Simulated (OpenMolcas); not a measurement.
**Run report: V⁴⁺, multiconfigurational calculation**

System: V⁴⁺, among 3 point charges of −3 e at 1.87 Å, trigonal planar (D3h), whose field is part of the energies.
Method: state-averaged CASSCF, active space 1 electron in the shell 3d, basis ANO-RCC-VDZP, DKH2 scalar Hamiltonian, spin-orbit coupling by RASSI with atomic mean-field integrals (OpenMolcas).

**Summary**

- outcome: converged
- energy of the lowest spin-free term: −954.92144 hartree
- energy of the lowest spin-orbit level: −954.92156 hartree
- largest spread among components of a term: 0.0 cm⁻¹
- hardware: 1 CPU thread, shared host
- wall time: 1.4 s

**Remarks**

Limits: point charges lack covalency, field too small at true ligand charges.

**The input**
```
&GATEWAY
Coord
1

V 0.0 0.0 0.0
Basis=ANO-RCC-VDZP
Group=NoSym
NoMove
AngMom=0.0 0.0 0.0
AMFI
XField
3 Angstrom 0
1.870000 0.000000 0.000000 -3.000000
-0.935000 1.619468 0.000000 -3.000000
-0.935000 -1.619468 0.000000 -3.000000
&SEWARD
&RASSCF
FileOrb=start.orb
Symmetry=1
Spin=2
nActEl=1 0 0
Inactive=9
Ras2=5
CIRoot=5 5 1
SDav=5
CIMx=300
Iter=120 100
PrWF=0.3
OrbListing=Nothing
MaxOrb=0
>>> COPY $Project.JobIph JOB001
&RASSI
NrOfJobIphs=1 5
1 2 3 4 5
IphNames
JOB001
EJob
SpinOrbit
DIPRint=1.0
SOCoupling=1000.0
Subsets=2
Property=9
'ANGMOM' 1 'ANGMOM' 2 'ANGMOM' 3 'MLTPL  1' 1 'MLTPL  1' 2 'MLTPL  1' 3
'AMFI' 1 'AMFI' 2 'AMFI' 3
SOProperty=3
'ANGMOM' 1 'ANGMOM' 2 'ANGMOM' 3
```

The file start.orb holds starting orbitals from an earlier step. A driver script formed the levels outside the program, from RASSI's spin-orbit matrix and the active-space energies, averaged over the components of each term or state.

Run as:
```bash
OMP_NUM_THREADS=1 MOLCAS_MEM=1689 MOLCAS_PROJECT=a pymolcas a.inp > a.log  # once for each step of the input, in one work folder
```

**Log (extracts)**
```
--- SEWARD ---
Basis set label: V.ANO-RCC...5S4P2D1F.

      Electronic valence basis set:
      ------------------
      Associated Effective Charge  23.000000 au
      Associated Actual Charge     23.000000 au
      Nuclear Model: Point charge

      Shell  nPrim  nBasis  Cartesian Spherical Contaminant
         s      21       5        X
         p      15       4        X
         d      10       2                 X
         f       6       1                 X
                  Relativistic Douglas-Kroll-Hess integrals:
                    - DKH order of Hamiltonian: 2
                    - DKH order of Properties : 0
                  Atomic mean-field integrals
--- RASSCF ---
Wave function specifications:
      -----------------------------

      Number of closed shell electrons          18
      Number of electrons in active shells       1
      Max number of holes in RAS1 space          0
      Max nr of electrons in RAS3 space          0
      Number of inactive orbitals                9
      Number of active orbitals                  5
      Number of secondary orbitals              20
      Spin quantum number                      0.5
      State symmetry                             1
Orbital specifications:
      -----------------------

      Symmetry species                           1
                                                 a
      Frozen orbitals                            0
      Inactive orbitals                          9
      Active orbitals                            5
      RAS1 orbitals                              0
      RAS2 orbitals                              5
      RAS3 orbitals                              0
      Secondary orbitals                        20
      Deleted orbitals                           0
      Number of basis functions                 34
      Number of CSFs                             5
      Number of root(s) required                 5
      Iter CI   SX   CI       RASSCF       Energy    max ROT     max BLB   max BLB  Level Ln srch  Step   QN
          iter iter root      energy       change     param      element    value   shift minimum  type update
 Nr of preliminary CI iterations:   1
        1   1    9    0  -954.60588925    0.00E+00  -2.87E-01*   7  20 1 -5.62E-01*  0.34   0.00    SX    NO
        2   1    8    0  -954.88236183   -2.76E-01* -3.74E-02    9  22 1  5.39E-02*  0.46   0.00    SX    NO
        3   1    8    0  -954.88547458   -3.11E-03* -5.46E-03    9  22 1  1.35E-02*  0.46   0.00    SX    NO
        4   1    7    0  -954.88559085   -1.16E-04* -8.32E-04    9  22 1  3.10E-03*  0.46   0.00    SX    NO
        5   1    7    0  -954.88559950   -8.66E-06* -4.14E-04    7  14 1  1.31E-03*  0.46   1.50    LS   YES
        6   1    7    0  -954.88560058   -1.08E-06*  7.74E-04    8  10 1 -5.20E-04*  0.46   1.00    QN   YES
        7   1    6    0  -954.88560093   -3.48E-07*  1.83E-04    9  22 1 -2.08E-04*  0.46   1.24    QN   YES
        8   1    5    0  -954.88560097   -4.32E-08* -2.58E-05    8  21 1  2.13E-05   0.46   0.95    QN   YES
        9   1    4    0  -954.88560097   -4.86E-10  -1.85E-06    8  21 1  4.76E-06   0.46   1.14    QN   YES
      Convergence after  9 iterations
       10   1    4    0  -954.88560097   -2.01E-11  -1.85E-06    9  19 1  5.71E-07   0.46   1.14    QN   YES
      Natural orbitals and occupation numbers for root  1
      sym 1:   0.000000   0.000000   1.000000   0.000000  -0.000000
      Natural orbitals and occupation numbers for root  2
      sym 1:  -0.000000   1.000000   0.000000  -0.000000   0.000000
      Natural orbitals and occupation numbers for root  3
      sym 1:  -0.000000   0.000000  -0.000000   1.000000  -0.000000
::    RASSCF root number  1 Total energy:   -954.92143783
::    RASSCF root number  2 Total energy:   -954.90761157
::    RASSCF root number  3 Total energy:   -954.90761157
::    RASSCF root number  4 Total energy:   -954.84567196
::    RASSCF root number  5 Total energy:   -954.84567194
--- RASSI ---
SPIN-FREE ENERGIES:
  (Shifted by EMIN (a.u.) =       -954.9214378314)

 SF State       Relative EMIN(au)   Rel lowest level(eV)    D:o, cm**(-1)      L_eff

     1             0.0000000000        0.0000000000              0.0000         2.0
     2             0.0138262592        0.3762316802           3034.5131         2.0
     3             0.0138262629        0.3762317804           3034.5140         2.0
     4             0.0757658748        2.0616944821          16628.6874         2.0
     5             0.0757658873        2.0616948240          16628.6902         2.0
     Dipole printing threshold changed to   1.00000000E+00

++ Dipole transition strengths (spin-free states):
   -----------------------------------------------
     for osc. strength at least  1.00000000E+00

  ( Max oscillator strength is only    2.8601390707067571E-006 )
--
Eigenvalues of complex Hamiltonian:
   -----------------------------------
  (Shifted by EMIN (a.u.) =       -954.9214378314)

 SO State       Relative EMIN(au)   Rel lowest level(eV)    D:o, cm**(-1)     J-value

     1            -0.0001224035        0.0000000000              0.0000         2.0
     2            -0.0001224035        0.0000000000              0.0000         2.0
     3             0.0134175181        0.3684400357           2971.6693         2.0
     4             0.0134175181        0.3684400357           2971.6693         2.0
     5             0.0143379425        0.3934860601           3173.6791         1.9
     6             0.0143379425        0.3934860601           3173.6791         1.9
     7             0.0746962045        2.0359180394          16420.7864         1.2
     8             0.0746962045        2.0359180394          16420.7864         1.2
     9             0.0768550226        2.0946624727          16894.5922         1.2
    10             0.0768550226        2.0946624727          16894.5922         1.2
Weights of the five most important spin-orbit-free states for each spin-orbit state.

 SO State  Total energy (au)           Spin-free states, spin, and weights
 -------------------------------------------------------------------------------------------------------
    1        -0.000122       1 0.5  0.9910    2 0.5  0.0045    3 0.5  0.0045    4 0.5  0.0000    5 0.5  0.0000
    2        -0.000122       1 0.5  0.9910    2 0.5  0.0045    3 0.5  0.0045    4 0.5  0.0000    5 0.5  0.0000
    3         0.013418       2 0.5  0.4955    3 0.5  0.4955    1 0.5  0.0090    4 0.5  0.0000    5 0.5  0.0000
    4         0.013418       2 0.5  0.4955    3 0.5  0.4955    1 0.5  0.0090    4 0.5  0.0000    5 0.5  0.0000
    5         0.014338       3 0.5  0.4998    2 0.5  0.4998    4 0.5  0.0002    5 0.5  0.0002    1 0.5  0.0000
    6         0.014338       3 0.5  0.4998    2 0.5  0.4998    4 0.5  0.0002    5 0.5  0.0002    1 0.5  0.0000
    7         0.074696       4 0.5  0.4998    5 0.5  0.4998    3 0.5  0.0002    2 0.5  0.0002    1 0.5  0.0000
    8         0.074696       4 0.5  0.4998    5 0.5  0.4998    3 0.5  0.0002    2 0.5  0.0002    1 0.5  0.0000
    9         0.076855       5 0.5  0.5000    4 0.5  0.5000    3 0.5  0.0000    2 0.5  0.0000    1 0.5  0.0000
   10         0.076855       5 0.5  0.5000    4 0.5  0.5000    3 0.5  0.0000    2 0.5  0.0000    1 0.5  0.0000
 -------------------------------------------------------------------------------------------------------
```

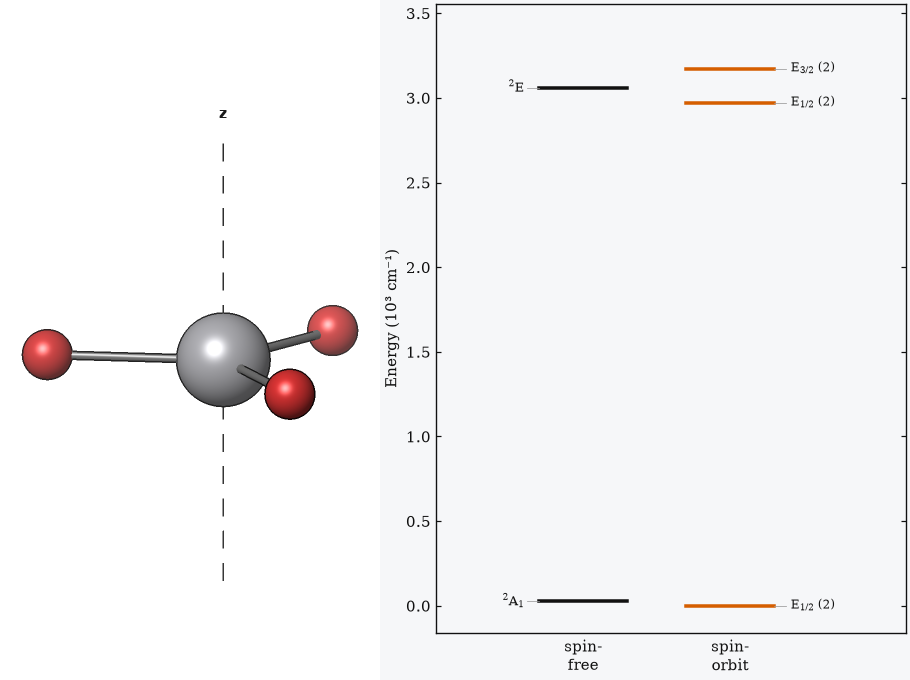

Figure 1. V⁴⁺ (3d) among 3 point charges of −3 e at 1.87 Å, arranged as: trigonal planar (D3h), with its levels. Labels give the representation in O, Td, D4 or D3 as the site allows (double group for half-integer spin) where it could be assigned and, in brackets, the degeneracy; spin-free states, where drawn, share the zero of the spin-orbit levels. The ground level is E₁/₂, a Kramers doublet, 100 % from states of spin multiplicity 2. Its principal g values are 1.52, 1.52 and 1.98. The next level lies at 2,970 cm⁻¹ (E₁/₂). The lowest spin-free state is ²A₁, from the free-ion D term; of the same spin there follows at 3,030 cm⁻¹ (²E) above it.
